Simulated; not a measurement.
Al2O3: single-point calculation

Al2O3 (R-3c, 10 atoms in the cell), computed with DFT PBE, scalar-relativistic, plane waves, PAW, no spin polarisation.

The structure derives from a Materials Project entry.

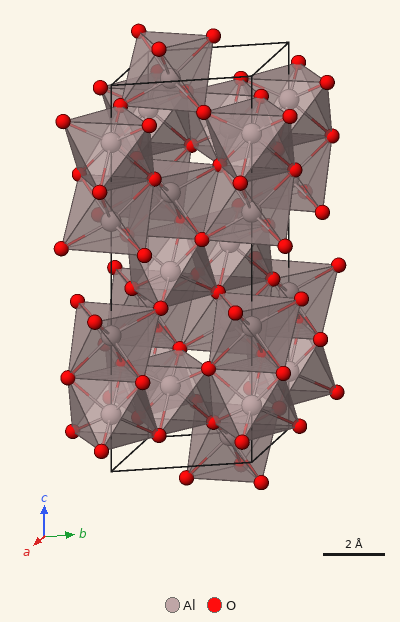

Figure 1. The input geometry (polyhedral view of the cell 3 times as large as that of the calculation, set on its symmetry axes, seen slightly off an axis; polyhedra are completed across the faces of the cell).

### Input file
```yaml
crystal:
  lattice:
    - [2.4025136104, 1.3870918797, 4.3720844159]
    - [-2.4025136104, 1.3870918797, 4.3720844159]
    - [0.0, -2.7741837594, 4.3720844159]
  atoms:
    - { symbol: Al, position: [0.147904, 0.147904, 0.147904] }
    - { symbol: Al, position: [0.352096, 0.352096, 0.352096] }
    - { symbol: Al, position: [0.647904, 0.647904, 0.647904] }
    - { symbol: Al, position: [0.852096, 0.852096, 0.852096] }
    - { symbol: O, position: [0.9438545, 0.5561455, 0.25] }
    - { symbol: O, position: [0.4438545, 0.75, 0.0561455] }
    - { symbol: O, position: [0.5561455, 0.25, 0.9438545] }
    - { symbol: O, position: [0.25, 0.9438545, 0.5561455] }
    - { symbol: O, position: [0.75, 0.0561455, 0.4438545] }
    - { symbol: O, position: [0.0561455, 0.4438545, 0.75] }
basis:
  ecutwfc: 420
kpoints:
  mp_grid: { grid: [6, 6, 6] }
hamiltonian:
  xc: pbe
scf:
  occupations: { method: gaussian, width: 0.1 }
output:
  forces: true
  stress: true
  eigenvalues: true
```

Run on 8 threads of Arm Neoverse V1, 24 GiB of memory available, shared host.

Launch command:
```bash
dft run input.yaml --threads 8 --pin off --max-ram 16384MiB --backend cpu --events-out ev --progress --plain --runs-dir out
```

### What the program printed
```
Engine: dft, aarch64-unknown-linux-gnu
Pseudopotentials: kind: paw
Pseudopotential: Al, paw, valence charge 3, recommended cutoff 420 eV (normal), Al.paw
Pseudopotential: O, paw, valence charge 6, recommended cutoff 420 eV (normal), O.paw
Functional definition: PBE
  parameter kappa = 0.804
  parameter beta = 0.06672455060314922
  exchange = pbe_x(kappa = kappa, mu = beta*pi^2/3)
  correlation = pbe_c(beta = beta)
Crystal: 10 atoms, lattice volume = 87.420 Å³
Basis set: ecut = 420 eV, 1707 PW (Γ), exchange–correlation on 72×72×72 points (8 copies of the dense FFT grid, shifted against one another)
Bands: 34, of which v1, the nominal top of the filled ones, is band 24 counted from 1 (23 counted from 0)
Symmetry: 12 space group operations
Space group: R-3c (ITA 167), of the structure as read, at distance tolerance 4.4e-5 Å
k-points: 32 of 216
Non-local potential: Al, projectors of the file, l = 0: 2, l = 1: 2, l = 2: 1
Non-local potential: O, projectors of the file, l = 0: 2, l = 1: 2, l = 2: 1
PAW form: soft (Blöchl's): semilocal exchange-correlation on the pseudo side does not see the compensation charge
PAW one-centre angular grid: Al, 110 points (default); XC on 64 Gauss nodes
PAW one-centre angular grid: O, 110 points (default); XC on 64 Gauss nodes
Initial density: superposition of atomic densities (neutral atoms: chi_scale 0, normalization atom), corrected by the library's trained network
Initial wavefunctions: pseudopotential atomic-orbital guess
Functional: x = pbe(κ = 0.804, μ = 0.2195149727645171), c = pbe(β = 0.06672455060314922)
SCF iter   1: F=—  HF=-5569.606460 eV  |F-HF|=—  |Δ(HF+E_count)|=         —  Δρ=1.68e-3  dr2=1.30e-3  ethr=1.77e-3  ⟨swp⟩=7.7  Hψ=5723  notcnv=0  defer=11
preconditioner: auto → Resta (q_TF=auto, 2.469 Å⁻¹)  ε∞=3.5  [insulator: Δε(μ)=5.871 eV  Ē_g=17.253 eV  σ=0.100 eV  W_gap=1.00  n_scr=20 (ndim 8)  ℏωp=27.5 eV  f_vac=0.000  D(μ)=0.00/eV (n_scr^D=0)  ε∞_Penn≈3.5]
SCF iter   2: F=—  HF=-5569.607915 eV  |F-HF|=—  |Δ(HF+E_count)|=   1.46e-3  Δρ=8.71e-4  dr2=2.91e-4  ethr=2.70e-6  ⟨swp⟩=2.0  Hψ=2112  notcnv=0  defer=12
SCF iter   3: F=—  HF=-5569.608507 eV  |F-HF|=—  |Δ(HF+E_count)|=   5.92e-4  Δρ=2.56e-4  dr2=3.40e-5  ethr=6.07e-7  ⟨swp⟩=2.1  Hψ=1537  notcnv=0  defer=7
automatic band count: iteration 3 solves 33 bands in place of 34: the levels show a gap, and the empty bands left out lie too high to hold charge; the band table lists the bands solved (type scf.n_extra_bands for more)
SCF iter   4: F=—  HF=-5569.608583 eV  |F-HF|=—  |Δ(HF+E_count)|=   7.63e-5  Δρ=5.28e-5  dr2=1.27e-6  ethr=7.08e-8  ⟨swp⟩=2.0  Hψ=1531  notcnv=0  defer=7
iter 5 did not close the SCF: its close was put off for the readings that it lacked (scf_convergence_deferred on its scf_iter line)
SCF iter   5: F=-5569.608584 eV  HF=-5569.608584 eV  |F-HF|=6.03e-9  |Δ(HF+E_count)|=   1.28e-6  Δρ=1.05e-5  dr2=4.44e-8  ethr=2.64e-9  ⟨swp⟩=2.0  Hψ=1688  notcnv=0  defer=7
SCF iter   6: F=-5569.608584 eV  HF=-5569.608584 eV  |F-HF|=1.55e-9  |Δ(HF+E_count)|=   3.69e-9  Δρ=2.71e-6  dr2=3.58e-9  ethr=9.24e-11  ⟨swp⟩=7.8  Hψ=4639  notcnv=0
SCF 1 converged in 6 iterations: F = -5569.608584 eV  dr2 = 3.58e-9
  greatest PAW one-centre occupation: 0.858 electrons in one spin orbital (limit 2), on the O atom at site 8 (counted from 0), in its partial waves of l = 0
```

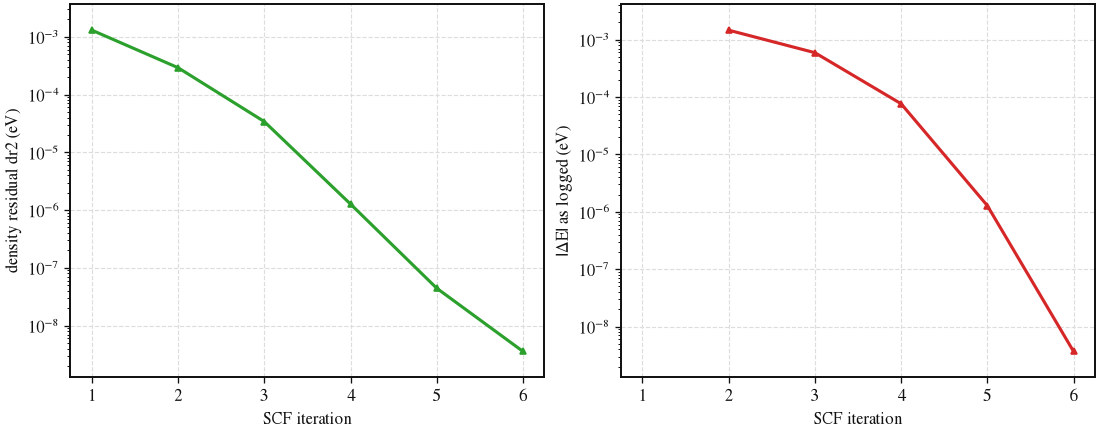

Figure 2. Convergence of the self-consistent field: density residual dr2 and size of the energy change against the SCF iteration. The residual falls at every step.

```
SCF converged after 6 iterations
Free energy (F): -5569.608584 eV
Harris-Foulkes:  -5569.608584 eV  (|F-HF|=1.55e-9)
Internal energy: -5569.608584 eV  (E = F + TS)
E sigma→0 (E₀):  -5569.608584 eV
Fermi energy:    10.323566 eV
--- Per-component energies (eV) ---
  E_band       = 53.895442
  E_kinetic    = 1178.794481
  E_local      = -2006.584203  (includes V_loc(G=0)·N_el)
  E_nonlocal   = 323.470155
  E_hartree    = 743.204547
  E_xc         = -612.412482
  E_vxc        = -695.547679  (∫ρ·V_xc dr)
  E_paw        = -2821.063001  (= ΣΔE_a)
  E_vpaw       = -232.660571  (= ΣTr[D̂ρ^β])
  E_aug_tail   = 0.015180  (compensation charges beyond the density's cutoff)
  E_ewald      = -2375.033261
  E_smearing   = -0.000000  (= −TS)
  E_closure    = -0.000000  (closes the sum)
  Σ components = -5569.608584   (vs F -5569.608584, Δ=0.00e0)
--- Forces (eV/Å), atoms counted from 1 ---
  atom   1  Al    -0.00000000     0.00000000    -0.00895446
  atom   2  Al    -0.00000000     0.00000000     0.00895446
  atom   3  Al     0.00000000    -0.00000000    -0.00895446
  atom   4  Al     0.00000000     0.00000000     0.00895446
  atom   5  O     -0.00692215    -0.00000000    -0.00000000
  atom   6  O     -0.00346107    -0.00599475     0.00000000
  atom   7  O      0.00346107     0.00599475    -0.00000000
  atom   8  O      0.00346107    -0.00599475     0.00000000
  atom   9  O     -0.00346107     0.00599475     0.00000000
  atom  10  O      0.00692215     0.00000000     0.00000000
  max |Σ_I F_I| component: 3.47e-18 eV/Å
--- Stress (GPa, compression-positive) ---
        0.528635      -0.000000      -0.000000
       -0.000000       0.528635       0.000000
       -0.000000       0.000000       0.453429
  P = ⅓ Tr σ = 0.5036 GPa (5.036 kbar)
--- Band table (eV; the first three rows and the last of 32) ---
  k-point 0: bands = ["-11.6222", "-9.4032", "-9.1391", "-9.1391", "-8.8366", "-8.8366", "0.6415", "1.6053", "2.0023", "2.0023", "3.0907", "3.2190", "3.2190", "4.2049", "4.4976", "6.0110", "6.0110", "6.1490", "6.1490", "6.9236", "6.9236", "7.3552", "7.3552", "7.3838", "13.2634", "16.3255", "17.8053", "18.6880", "18.6880", "18.8442", "19.5691", "19.5691", "19.6631"]
  k-point 1: bands = ["-11.4846", "-9.4724", "-9.2152", "-9.1649", "-8.9011", "-8.8465", "0.7902", "1.3775", "1.8196", "2.5668", "2.5972", "3.1575", "4.0570", "4.7327", "4.7769", "5.5406", "5.9079", "6.0446", "6.2119", "6.5461", "6.7390", "7.0585", "7.3185", "7.3413", "13.8984", "16.8201", "17.4058", "18.3656", "18.3878", "18.6955", "19.6777", "19.8016", "20.1111"]
  k-point 2: bands = ["-11.0941", "-9.9064", "-9.1905", "-9.1638", "-9.0374", "-8.9077", "0.9779", "1.4258", "1.6484", "2.4621", "3.2222", "3.6733", "4.4309", "5.0576", "5.1707", "5.2770", "5.5954", "5.7255", "5.9895", "6.0656", "6.5808", "6.8677", "7.1786", "7.2158", "15.2147", "16.9309", "17.3041", "17.6071", "18.1039", "18.6497", "19.4727", "19.6293", "20.0938"]
  k-point 31: bands = ["-10.6675", "-10.6675", "-9.0056", "-9.0056", "-9.0056", "-9.0056", "1.9208", "1.9208", "3.0847", "3.0847", "3.0847", "3.0847", "3.3833", "3.3833", "5.2093", "5.2093", "5.4627", "5.4627", "5.4627", "5.4627", "7.0337", "7.0337", "7.0337", "7.0337", "15.7666", "15.7666", "18.2783", "18.2783", "19.5073", "19.5073", "19.8873", "19.8873", "19.8873"]
```

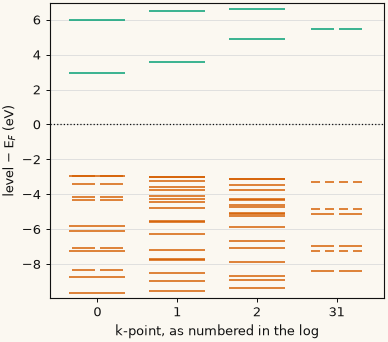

Figure 3. Kohn–Sham levels near the Fermi level (dotted) at the few k-points that the log prints; levels within 0.02 eV of each other stand side by side. Among these points the highest filled and lowest empty levels are 5.88 eV apart, which is the gap on the mesh.

### Results in brief

- outcome: converged
- space group (tolerance 0.01 Å): R-3c (167)
- electrons treated: 48
- free energy: −5569.6086 eV
- Fermi energy: 10.324 eV
- gap on the k-point mesh: 5.88 eV
- pressure: 0.50 GPa
- largest force (length of the vector): 0.009 eV/Å
- wall time: 0.91 s (CPU time 5.9 s)
- peak memory: 0.49 GiB
